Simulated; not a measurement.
# SnF₄: valence photoemission at five photon energies

SnF₄ in the triclinic space group P1, a = 5.045 Å, b = 5.046 Å, c = 6.333 Å, α = 69.1°, β = 66.8° and γ = 89.9°. An r²SCAN calculation by the program (a plane-wave cutoff of 500 eV and 6 × 6 × 6 k-points); the density of states was taken on 10 × 8 × 8 k-points. Each shell's density of states is weighted with its atomic cross section and broadened (Gaussian of 0.15 eV, Lorentzian of 0.05 eV growing by 0.08 eV per eV of depth).

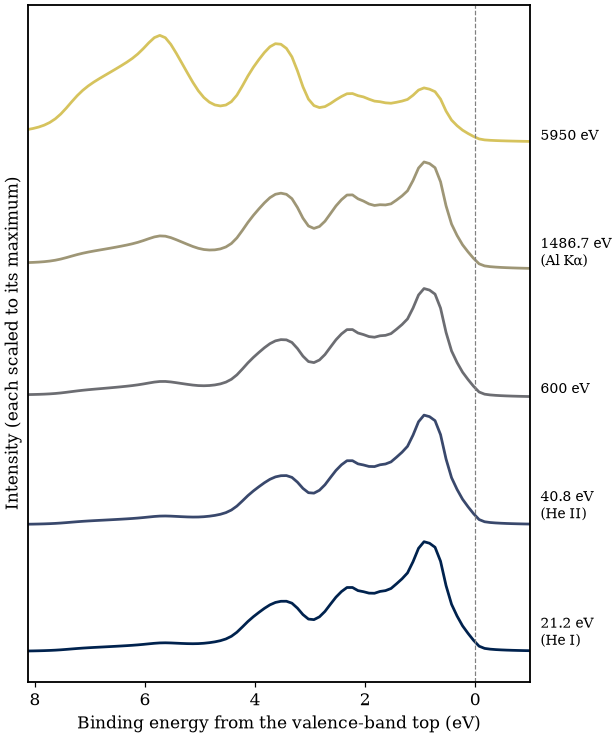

Shares of the plotted intensity:

```
    photon energy  F 2p (%)  Sn 5s (%)  Sn 5p (%)  Sn 4d (%)
   21.2 eV (He I)        99          0          1          0
  40.8 eV (He II)        99          0          0          1
           600 eV        85          2          2          6
1486.7 eV (Al Kα)        64          9          5         13
          5950 eV        22         39         16         11
```

The strongest peak in the plot lies at 0.9 eV for 21.2 eV photons and at 5.7 eV for 5950 eV photons. Sn 5s gives 0 % of the plotted intensity at 21.2 eV and 39 % at 5950 eV. Other strong lines lie outside the plot: Sn 4d at 20.1 eV (with 600, 1486.7 and 5950 eV photons) and F 2s at 22.2 eV (with 5950 eV photons). Measured levels of such inner shells lie deeper. Spin–orbit coupling, left out here, splits the Sn 4d line. With the lifetime broadening chosen here, their tails reach into the plot and count in the shares.

Measured spectra hold satellites and a background too, and their peaks are shifted by self-energy effects. Whether SnF₄ takes this structure at room conditions isn't tested here.

Run time: 1.9 min on 4 threads of Arm Neoverse V2, shared host (SCF, fields at the nuclei and DOS, r2SCAN, SnF4, 10 atoms, k-mesh 6×6×6, cutoff 500 eV, dense mesh 10×8×8).
